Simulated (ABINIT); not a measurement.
# Quasiparticle gap of CsI (Pm-3m) in ABINIT

How does a plane-wave GW calculation on CsI (Pm-3m) run from the first input to the gap?

Main program and level: ABINIT 10.8.3; PBE and many-body steps on it, plane waves.

### Step 1. The starting structure

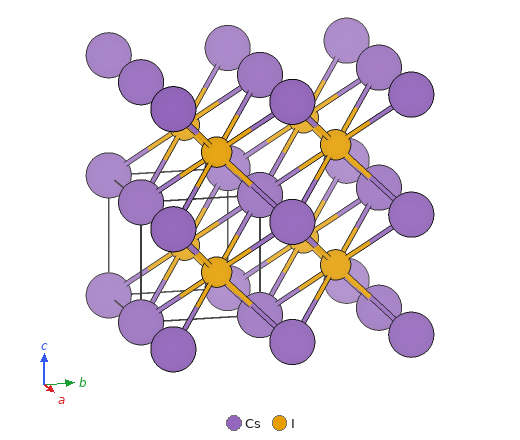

The cell as given, slightly off an axis (caesium purple, iodine orange). 2×2×2 cells are drawn. Some periodic images of atoms are drawn too.

Coordinates:

```cif
data_structure
_symmetry_space_group_name_H-M 'P 1'
_symmetry_Int_Tables_number 1
_cell_length_a 4.5667
_cell_length_b 4.5667
_cell_length_c 4.5667
_cell_angle_alpha 90.000
_cell_angle_beta 90.000
_cell_angle_gamma 90.000
_cell_volume 95.24
loop_
_atom_site_label
_atom_site_type_symbol
_atom_site_fract_x
_atom_site_fract_y
_atom_site_fract_z
_atom_site_occupancy
Cs1 Cs 0.00000 0.00000 0.00000 1
I2 I 0.50000 0.50000 0.50000 1
```

The cell and positions come from the Crystallography Open Database and are kept as given unless a step says otherwise. Spin-orbit coupling is left out unless a step names it.

### Step 2. Ground state

This step: ABINIT 10.8.3; DFT, PBE, plane waves, norm-conserving pseudopotentials.

The ground-state density comes first.

File run.abi:

```
acell 3*1.0 Angstrom
rprim 
  4.566700000000 0.000000000000 0.000000000000
  0.000000000000 4.566700000000 0.000000000000
  0.000000000000 0.000000000000 4.566700000000
ntypat 2
znucl 55 53
natom 2
typat 1 2
xred 
  0.000000000000 0.000000000000 0.000000000000
  0.500000000000 0.500000000000 0.500000000000
pp_dirpath "pseudos"
pseudos "Cs.upf, I.upf"
ecut 31
ngkpt 4 4 4
nshiftk 1
shiftk 0 0 0
kptopt 1
chksymbreak 0
nband 13
occopt 1
tolvrs 1e-10
nstep 60
prtwf 0
optforces 0
optstress 0
indata_prefix "in"
outdata_prefix "out"
tmpdata_prefix "tmp"
```

Launch:

```sh
OMP_NUM_THREADS=1 mpirun -n 4 abinit run.abi > log
```

Numbers of over 12 decimals in the logs are rounded to 6 here.

Log:

```text
.Version 10.8.3 of ABINIT. v10.8.2 released Aug 2026.

 Symmetries : space group Pm -3 m (#221); Bravais cP (primitive cubic)
================================================================================
 Values of the parameters that define the memory need of the present run
     intxc =       0    ionmov =       0      iscf =       7    lmnmax =       8
     lnmax =       8     mgfft =      45  mpssoang =       4    mqgrid =    3001
     natom =       2  nloc_mem =       1    nspden =       1   nspinor =       1
    nsppol =       1      nsym =      48    n1xccc =    2501    ntypat =       2
    occopt =       1   xclevel =       2
-    mband =          13        mffmem =           1         mkmem =           3
       mpw =        5320          nfft =       91125          nkpt =          10
================================================================================
  Rough estimation (10% accuracy) of disk space for files :
================================================================================

--------------------------------------------------------------------------------
------------- Echo of variables that govern the present computation ------------
--------------------------------------------------------------------------------
 -outvars: echo values of preprocessed input variables --------
            acell      1.8897261259E+00  1.8897261259E+00  1.8897261259E+00 Bohr

      chksymbreak           0
             ecut      3.10000000E+01 Hartree
-          fftalg         312

              ixc     -101130
              kpt      0.00000000E+00  0.00000000E+00  0.00000000E+00
                       2.50000000E-01  0.00000000E+00  0.00000000E+00
                       5.00000000E-01  0.00000000E+00  0.00000000E+00
                       2.50000000E-01  2.50000000E-01  0.00000000E+00
                       5.00000000E-01  2.50000000E-01  0.00000000E+00
                       5.00000000E-01  5.00000000E-01  0.00000000E+00
                       2.50000000E-01  2.50000000E-01  2.50000000E-01
                       5.00000000E-01  2.50000000E-01  2.50000000E-01
                       5.00000000E-01  5.00000000E-01  2.50000000E-01
                       5.00000000E-01  5.00000000E-01  5.00000000E-01
         kptrlatt        4    0    0      0    4    0      0    0    4
          kptrlen      3.45192492E+01
P           mkmem           3
            natom           2
            nband          13
            ngfft          45      45      45
             nkpt          10
            nstep          60
             nsym          48
           ntypat           2
              occ      2.000000  2.000000  2.000000  2.000000  2.000000  2.000000
                       2.000000  2.000000  0.000000  0.000000  0.000000  0.000000
                       0.000000
        optforces           0
        optstress           0
            prtwf           0
            rprim      4.5667000000E+00  0.0000000000E+00  0.0000000000E+00
                       0.0000000000E+00  4.5667000000E+00  0.0000000000E+00
[...]
spgroup         221

           tolvrs      1.00000000E-10

             xred      0.0000000000E+00  0.0000000000E+00  0.0000000000E+00
[...]
znucl       55.00000   53.00000

================================================================================

 chkinp: Checking input parameters for consistency.

================================================================================
== DATASET  1 ==================================================================
-   mpi_nproc: 4, omp_nthreads: 1 (-1 if OMP is not activated)

--- !DatasetInfo
iteration_state: {dtset: 1, }
dimensions: {natom: 2, nkpt: 10, mband: 13, nsppol: 1, nspinor: 1, nspden: 1, mpw: 5320, }
cutoff_energies: {ecut:  31.0, pawecutdg:  -1.0, }
electrons: {nelect:   1.60000000E+01, charge:   0.00000000E+00, occopt:   1.00000000E+00, tsmear:   1.00000000E-02, }

 Real(R)+Recip(G) space primitive vectors, cartesian coordinates (Bohr,Bohr^-1):
 R(1)=  8.6298123  0.0000000  0.0000000  G(1)=  0.1158774  0.0000000  0.0000000
 R(2)=  0.0000000  8.6298123  0.0000000  G(2)=  0.0000000  0.1158774  0.0000000
 R(3)=  0.0000000  0.0000000  8.6298123  G(3)=  0.0000000  0.0000000  0.1158774
 Unit cell volume ucvol=  6.4269371E+02 bohr^3
 Angles (23,13,12)=  9.00000000E+01  9.00000000E+01  9.00000000E+01 degrees

 getcut: wavevector=  0.0000  0.0000  0.0000  ngfft=  45  45  45
         ecut(hartree)=     31.000   => boxcut(ratio)=   2.03425

--- Pseudopotential description ------------------------------------------------
- Cs Generated using ONCVPSP code by D. R. Hamann
- 55.00000   9.00000  171031                  znucl, zion, pspdat
12 -101130 3 -1 2414                          pspcod,pspxc,lmax,lloc,mmax
     nproj     2     2     2     2
  pspatm : epsatm=   22.81663564
         --- l  ekb(1:nproj) -->
[...]
pspatm: atomic psp has been read  and splines computed

- I Generated using ONCVPSP code by D. R. Hamann
- 53.00000   7.00000  171031                  znucl, zion, pspdat
12 -101130 2 -1 1196                          pspcod,pspxc,lmax,lloc,mmax
     nproj     2     2     2     0
  pspatm : epsatm=   19.17056757
         --- l  ekb(1:nproj) -->
[...]
2    4.134838    0.711910
 pspatm: atomic psp has been read  and splines computed

   6.71795251E+02                                ecore*ucvol(ha*bohr**3)
--------------------------------------------------------------------------------

_setup2: Arith. and geom. avg. npw (full set) are    5296.047    5296.008

================================================================================

--- !BeginCycle
iteration_state: {dtset: 1, }
solver: {iscf: 7, nstep: 60, nline: 4, wfoptalg: 0, }
tolerances: {tolvrs: 1.00E-10, }

     iter   Etot(hartree)      deltaE(h)  residm     vres2
 ETOT  1  -36.409372414613    -3.641E+01 1.603E-02 7.945E+01
 ETOT  2  -36.426373695827    -1.700E-02 7.998E-04 2.697E+00
 ETOT  3  -36.426507158467    -1.335E-04 7.483E-04 2.923E-01
 ETOT  4  -36.426522400633    -1.524E-05 2.651E-04 9.044E-03
 ETOT  5  -36.426523025049    -6.244E-07 1.443E-04 1.939E-04
 ETOT  6  -36.426523056510    -3.146E-08 5.349E-05 7.819E-06
 ETOT  7  -36.426523059484    -2.973E-09 2.756E-05 1.104E-07
 ETOT  8  -36.426523059787    -3.034E-10 1.861E-05 4.914E-09
 ETOT  9  -36.426523059821    -3.380E-11 1.194E-05 2.615E-09
 ETOT 10  -36.426523059825    -4.633E-12 2.165E-05 1.860E-10
 ETOT 11  -36.426523059826    -9.877E-13 1.420E-05 8.099E-11

 At SCF step   11       vres2   =  8.10E-11 < tolvrs=  1.00E-10 =>converged.

--- !ResultsGS
iteration_state: {dtset: 1, }
comment   : Summary of ground state results
lattice_vectors:
- [  8.6298123,   0.0000000,   0.0000000, ]
- [  0.0000000,   8.6298123,   0.0000000, ]
- [  0.0000000,   0.0000000,   8.6298123, ]
lattice_lengths: [   8.62981,    8.62981,    8.62981, ]
lattice_angles: [ 90.000,  90.000,  90.000, ] # degrees, (23, 13, 12)
lattice_volume:   6.4269371E+02
convergence: {deltae: -9.877E-13, res2:  8.099E-11, residm:  1.420E-05, diffor:  0.000E+00, }
etotal    :  -3.64265231E+01
entropy   :   0.00000000E+00
fermie    :   5.05862538E-02
cartesian_stress_tensor: null
pressure_GPa: null
xred      :
- [  0.0000E+00,   0.0000E+00,   0.0000E+00, Cs]
- [  5.0000E-01,   5.0000E-01,   5.0000E-01,  I]
cartesian_forces: null
force_length_stats: {min: null, max: null, mean: null, }

 Integrated electronic density in atomic spheres:
 ------------------------------------------------
 Atom  Sphere_radius  Integrated_density
    1        2.00000          4.46203383
    2        2.00000          2.89347394
================================================================================

 ----iterations are completed or convergence reached----

 Mean square residual over all n,k,spin=   13.438E-08; max=  14.201E-06
 reduced coordinates (array xred) for    2 atoms
       0.000000000000      0.000000000000      0.000000000000
       0.500000000000      0.500000000000      0.500000000000
 rms dE/dt=  0.0000E+00; max dE/dt=  0.0000E+00; dE/dt below (all hartree)
    1       0.000000000000      0.000000000000      0.000000000000
    2       0.000000000000      0.000000000000      0.000000000000

 cartesian coordinates (angstrom) at end:
    1      0.000000     0.000000     0.000000
    2      2.283350     2.283350     2.283350
 length scales=  1.889726125908  1.889726125908  1.889726125908 bohr
              =  1.000000000000  1.000000000000  1.000000000000 angstroms
 prteigrs : about to open file out_EIG
 Fermi (or HOMO) energy (hartree) =   0.05059   Average Vxc (hartree)=  -0.28714
 Eigenvalues (hartree) for nkpt=  10  k points:
 kpt#   1, nband= 13, wtk=  0.01563, kpt=  0.0000  0.0000  0.0000 (reduced coord)
  -0.69853   -0.34094   -0.20967   -0.20967   -0.20967    0.04743    0.04743    0.04743
   0.19327    0.20470    0.20470    0.33663    0.33663
 prteigrs : prtvol=0 or 1, do not print more k-points.

--- !EnergyTerms
iteration_state     : {dtset: 1, }
comment             : Components of total free energy in Hartree
kinetic             :  8.35023050457755E+00
hartree             :  4.04658032339106E+00
xc                  : -1.09038197485022E+01
Ewald energy        : -2.72249608835930E+01
psp_core            :  1.04528057630012E+00
local_psp           : -1.69333589350846E+01
non_local_psp       :  5.19352510308476E+00
total_energy        : -3.64265230598264E+01
total_energy_eV     : -9.91216188579069E+02
band_energy         : -3.19734720522996E+00

== END DATASET(S) ==============================================================
================================================================================

 -outvars: echo values of variables after computation  --------
           etotal     -3.6426523060E+01
            nband          13
             nkpt          10
          spgroup         221
 [... the other variables as echoed above ...]

 Calculation completed.
```

Run time: 11 s. Hardware: 4 MPI ranks of Arm Neoverse V1, shared host; peak memory 0.31 GiB.

This step gave:

- total energy: -991.2162 eV
- gap: 3.883 eV
- k of the valence top: 0.5, 0.5, 0
- k of the conduction bottom: 0, 0, 0
- least direct gap: 3.969 eV

The gap is indirect, with the least direct gap 0.09 eV higher.

### Step 3. Empty states on the mesh, 4×4×4 mesh, 210 bands

The sums over transitions need many empty states on a uniform mesh; this step solves for them.

run.abi, as its differences from that of step 2:

```diff
@@ -20,9 +20,10 @@
 chksymbreak 0
-nband 13
-occopt 1
-tolvrs 1e-10
+iscf -2
+irdden 1
+istwfk *1
+nband 210
+nbdbuf 18
+tolwfr 1e-09
 nstep 60
-prtwf 0
-optforces 0
-optstress 0
+prtvol 0
 indata_prefix "in"
```

Log:

```text
.Version 10.8.3 of ABINIT. v10.8.2 released Aug 2026.

 Symmetries : space group Pm -3 m (#221); Bravais cP (primitive cubic)
[... echo of the input left out ...]
== DATASET  1 ==================================================================
-   mpi_nproc: 4, omp_nthreads: 1 (-1 if OMP is not activated)

--- !DatasetInfo
iteration_state: {dtset: 1, }
dimensions: {natom: 2, nkpt: 10, mband: 210, nsppol: 1, nspinor: 1, nspden: 1, mpw: 5400, }
cutoff_energies: {ecut:  31.0, pawecutdg:  -1.0, }
electrons: {nelect:   1.60000000E+01, charge:   0.00000000E+00, occopt:   1.00000000E+00, tsmear:   1.00000000E-02, }

 Real(R)+Recip(G) space primitive vectors, cartesian coordinates (Bohr,Bohr^-1):
 R(1)=  8.6298123  0.0000000  0.0000000  G(1)=  0.1158774  0.0000000  0.0000000
 R(2)=  0.0000000  8.6298123  0.0000000  G(2)=  0.0000000  0.1158774  0.0000000
 R(3)=  0.0000000  0.0000000  8.6298123  G(3)=  0.0000000  0.0000000  0.1158774
 Unit cell volume ucvol=  6.4269371E+02 bohr^3
 Angles (23,13,12)=  9.00000000E+01  9.00000000E+01  9.00000000E+01 degrees

 getcut: wavevector=  0.0000  0.0000  0.0000  ngfft=  45  45  45
         ecut(hartree)=     31.000   => boxcut(ratio)=   2.03425

--- Pseudopotential description ------------------------------------------------
- Cs Generated using ONCVPSP code by D. R. Hamann
- 55.00000   9.00000  171031                  znucl, zion, pspdat
12 -101130 3 -1 2414                          pspcod,pspxc,lmax,lloc,mmax
     nproj     2     2     2     2
  pspatm : epsatm=   22.81663564
         --- l  ekb(1:nproj) -->
             0    6.176104    0.756334
             1    6.263084    0.786397
             2    3.737592    0.906929
[...]
pspatm: atomic psp has been read  and splines computed

- I Generated using ONCVPSP code by D. R. Hamann
- 53.00000   7.00000  171031                  znucl, zion, pspdat
12 -101130 2 -1 1196                          pspcod,pspxc,lmax,lloc,mmax
     nproj     2     2     2     0
  pspatm : epsatm=   19.17056757
         --- l  ekb(1:nproj) -->
[...]
pspatm: atomic psp has been read  and splines computed

--------------------------------------------------------------------------------

================================================================================
 prteigrs : about to open file out_EIG
 Non-SCF case, kpt    1 (  0.00000  0.00000  0.00000), residuals and eigenvalues=
  9.91E-10  1.41E-10  1.53E-10  2.74E-10  3.89E-10  2.80E-10  3.47E-10  6.51E-10
  4.16E-10  1.21E-10  5.28E-10  1.07E-10  1.69E-10  3.06E-10  8.13E-11  2.56E-10
  2.08E-10  4.82E-10  9.23E-10  8.77E-11  2.37E-10  4.27E-10  1.81E-10  3.07E-10
[...]
1.26E-04  2.85E-04
 -6.9853E-01 -3.4094E-01 -2.0967E-01 -2.0967E-01 -2.0967E-01  4.7430E-02
  4.7430E-02  4.7430E-02  1.9327E-01  2.0470E-01  2.0470E-01  3.3663E-01
  3.3663E-01  3.3663E-01  4.2726E-01  4.2726E-01  4.7388E-01  4.7388E-01
[...]
3.3287E+00  3.3289E+00  3.3364E+00  3.3367E+00  3.3374E+00  3.3421E+00
  3.3524E+00  3.3535E+00  3.3598E+00  3.3620E+00  3.3625E+00  3.3638E+00
 prteigrs : prtvol=0 or 1, do not print more k-points.

--- !ResultsGS
iteration_state: {dtset: 1, }
comment   : Summary of ground state results
lattice_vectors:
- [  8.6298123,   0.0000000,   0.0000000, ]
- [  0.0000000,   8.6298123,   0.0000000, ]
- [  0.0000000,   0.0000000,   8.6298123, ]
lattice_lengths: [   8.62981,    8.62981,    8.62981, ]
lattice_angles: [ 90.000,  90.000,  90.000, ] # degrees, (23, 13, 12)
lattice_volume:   6.4269371E+02
convergence: {deltae:  0.000E+00, res2:  0.000E+00, residm:  9.994E-10, diffor:  0.000E+00, }
etotal    :  -3.64265231E+01
entropy   :   0.00000000E+00
fermie    :   5.05862538E-02
cartesian_stress_tensor: null
pressure_GPa: null
xred      :
- [  0.0000E+00,   0.0000E+00,   0.0000E+00, Cs]
- [  5.0000E-01,   5.0000E-01,   5.0000E-01,  I]
cartesian_forces: null
force_length_stats: {min: null, max: null, mean: null, }

 Integrated electronic density in atomic spheres:
 ------------------------------------------------
 Atom  Sphere_radius  Integrated_density
[...]
================================================================================

 ----iterations are completed or convergence reached----

 Mean square residual over all n,k,spin=   42.653E-11; max=  99.944E-11
 reduced coordinates (array xred) for    2 atoms
       0.000000000000      0.000000000000      0.000000000000
       0.500000000000      0.500000000000      0.500000000000

 cartesian coordinates (angstrom) at end:
    1      0.000000     0.000000     0.000000
    2      2.283350     2.283350     2.283350
 length scales=  1.889726125908  1.889726125908  1.889726125908 bohr
              =  1.000000000000  1.000000000000  1.000000000000 angstroms
 prteigrs : about to open file out_EIG
 Eigenvalues (hartree) for nkpt=  10  k points:
 kpt#   1, nband=210, wtk=  0.01563, kpt=  0.0000  0.0000  0.0000 (reduced coord)
[...]
3.18926    3.18926    3.26591    3.26591    3.26591    3.32865    3.32871    3.32891
   3.33641    3.33670    3.33741    3.34213    3.35242    3.35349    3.35979    3.36196
   3.36250    3.36382
 prteigrs : prtvol=0 or 1, do not print more k-points.

== END DATASET(S) ==============================================================
================================================================================

 -outvars: echo values of variables after computation  --------
            nband         210
             nkpt          10
          spgroup         221
 [... the other variables as echoed above ...]

 Calculation completed.
```

Wall time 2.4 min (4 MPI ranks); peak memory 0.49 GiB.

Numbers from this step:

```yaml
gap: 3.883 eV
k_of_the_valence_top: 0.5, 0.5, 0
k_of_the_conduction_bottom: 0, 0, 0
least_direct_gap: 3.969 eV
k_points_computed: 10
lowest_point_of_the_top_converged_band_above_the_valence_top: 82.4663 eV
```

On this mesh the gap is 3.883 eV.

### Step 4. Screening, 4×4×4 mesh, 192 bands, screening to 149.7 eV

The RPA dielectric matrix is built and inverted for each q.

This step: RPA screening on PBE, plane waves, norm-conserving pseudopotentials.

run.abi, as its differences from that of step 3:

```diff
@@ -20,10 +20,11 @@
 chksymbreak 0
-iscf -2
-irdden 1
 istwfk *1
-nband 210
-nbdbuf 18
-tolwfr 1e-09
-nstep 60
-prtvol 0
+occopt 1
+irdwfk 1
+optdriver 3
+nband 192
+ecuteps 5.5
+inclvkb 2
+awtr 1
+symchi 1
 indata_prefix "in"
```

Log:

```text
.Version 10.8.3 of ABINIT. v10.8.2 released Aug 2026.

 Symmetries : space group Pm -3 m (#221); Bravais cP (primitive cubic)
[... echo of the input left out ...]
== DATASET  1 ==================================================================
-   mpi_nproc: 4, omp_nthreads: 1 (-1 if OMP is not activated)

--- !DatasetInfo
iteration_state: {dtset: 1, }
dimensions: {natom: 2, nkpt: 10, mband: 192, nsppol: 1, nspinor: 1, nspden: 1, mpw: 5400, }
cutoff_energies: {ecut:  31.0, pawecutdg:  -1.0, }
electrons: {nelect:   1.60000000E+01, charge:   0.00000000E+00, occopt:   1.00000000E+00, tsmear:   1.00000000E-02, }

 SCREENING: Calculation of the susceptibility and dielectric matrices

 Based on a program developped by R.W. Godby, V. Olevano, G. Onida, and L. Reining.
 Incorporated in ABINIT by V. Olevano, G.-M. Rignanese, and M. Torrent.
.Using double precision arithmetic ; gwpc =  8

[... cell and pseudopotentials left out ...]
--------------------------------------------------------------------------------

 ==== K-mesh for the wavefunctions ====
 Number of points in the irreducible wedge :    10
[... list of points left out ...]
 Together with 48 symmetry operations and time-reversal symmetry
 yields    64 points in the full Brillouin Zone.

 ==== Q-mesh for the screening function ====
 Number of points in the irreducible wedge :    10
[... list of points left out ...]
 Together with 48 symmetry operations and time-reversal symmetry
 yields    64 points in the full Brillouin Zone.

 setmesh: FFT mesh size selected  =    32x   32x   32
          total number of points  =        32768

 vcoul_init : cutoff-mode = AUXILIARY_FUNCTION
 q-points for optical limit:   1
     1)      0.000010    0.000020    0.000030

- screening: taking advantage of time-reversal symmetry
- Maximum band index for partially occupied states nbvw = 8
- Remaining bands to be divided among processors   nbcw = 184
- Number of bands treated by each node ~46

 Number of electrons calculated from density =   16.0000; Expected =   16.0000
 average of density, n =  0.024895
 r_s =    2.1245
 omega_plasma =   15.2200 [eV]

 calculating chi0 at frequencies [eV] :
  1    0.000000E+00    0.000000E+00
  2    0.000000E+00    1.521996E+01

--------------------------------------------------------------------------------
  q-point number  1        q = ( 0.000000, 0.000000, 0.000000) [r.l.u.]
--------------------------------------------------------------------------------
[... chi0 elements left out ...]
 For q-point:  0.000010 0.000020 0.000030
  dielectric constant =   3.1234
  dielectric constant without local fields =   3.8026

  Average fulfillment of the sum rule on Im[epsilon] for q-point    1 :     97.17  [%]
[... wings left out ...]
  q-point number  2        q = ( 0.250000, 0.000000, 0.000000) [r.l.u.]
--------------------------------------------------------------------------------
[... chi0 elements left out ...]
  Average fulfillment of the sum rule on Im[epsilon] for q-point    2 :    105.80  [%]

 [... 8 further q-points ...]
```

It took 81 s on 4 MPI ranks; peak memory 1.7 GiB.

Numbers from this step:

```yaml
eps_infinity_with_local_fields_on_this_mesh_along_the_program_s_q_direction: 3.123
the_same_without_local_fields: 3.803
plasma_frequency: 15.22 eV
plane_waves_in_the_screening_matrix: 389
```

Local fields lower ε∞ by 18 %.

[end of part 1 of 2]

[Paths, hosts, dates, memory and timing lines, banners, echoed tables and standing remarks are left out of the program output.]

[Logs are printed without paths, hosts, clocks, repeated set-up lines and the standing remarks that a program may print on its own settings, such as how far it seeks lower states.]

[Runs of the session that timed out or met a known fault of the program may be left out.]

[Hosts, paths, dates, database ids (printed as entryN), source tags and the programs' standing remarks are cut or masked in the printed files.]

[G0W0 gaps are taken among the corrected bands and points alone; a level outside them can change the order at an edge.]

[Where the unnamed code stands beside ABINIT at settings called matched, ABINIT's density can come from a denser mesh and the files from another edition; pairs whose starting gaps differed by over 0.03 eV were left out, so agreement reads better than it is.]
